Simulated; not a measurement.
# The band structure of NiO by spin

NiO, cubic, space group Fm3̄m (No. 225); a = 4.172 Å. Computed with r²SCAN+U (a plane-wave cutoff of 500 eV and 12 × 12 × 12 k-points). The cell of 2 atoms carries a moment of 2.00 μB. Zero is the Fermi level, the same for both spins.

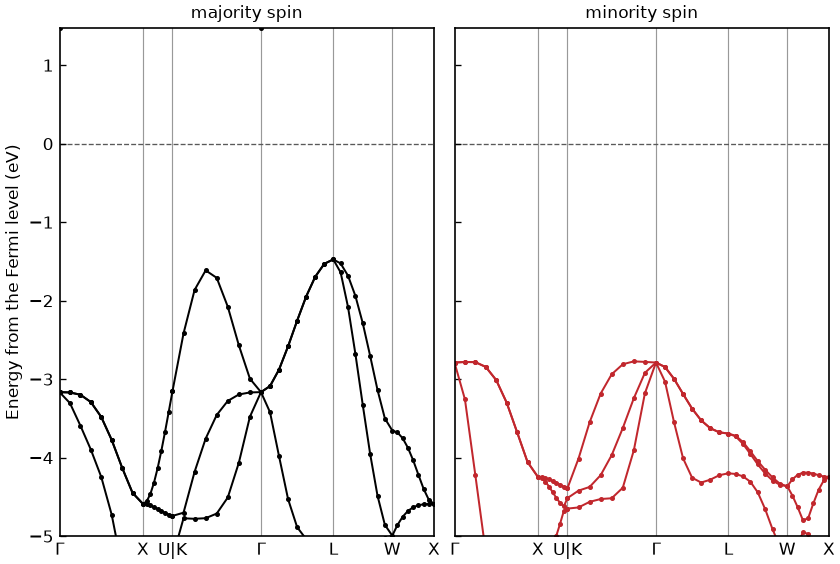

The majority spin has a gap of 2.95 eV at the Fermi level on these lines, from −1.47 to 1.47 eV. The minority spin has a gap of 4.78 eV at the Fermi level on these lines, from −2.77 to 2.00 eV. The bands are those of this one magnetic state; whether another order of the moments lies lower isn't tested here.

Measured cost of the runs behind these results (r2SCAN+U, spin-polarised, NiO, 2 atoms, k-mesh 12×12×12, cutoff 500 eV), all on 4 threads of Arm Neoverse V1, shared host:

| run | dense mesh | wall time |
| --- | --- | --- |
| SCF | – | 17 s |
| SCF, dense-mesh levels and bands, from a saved state | 24×24×24 | 23 s |
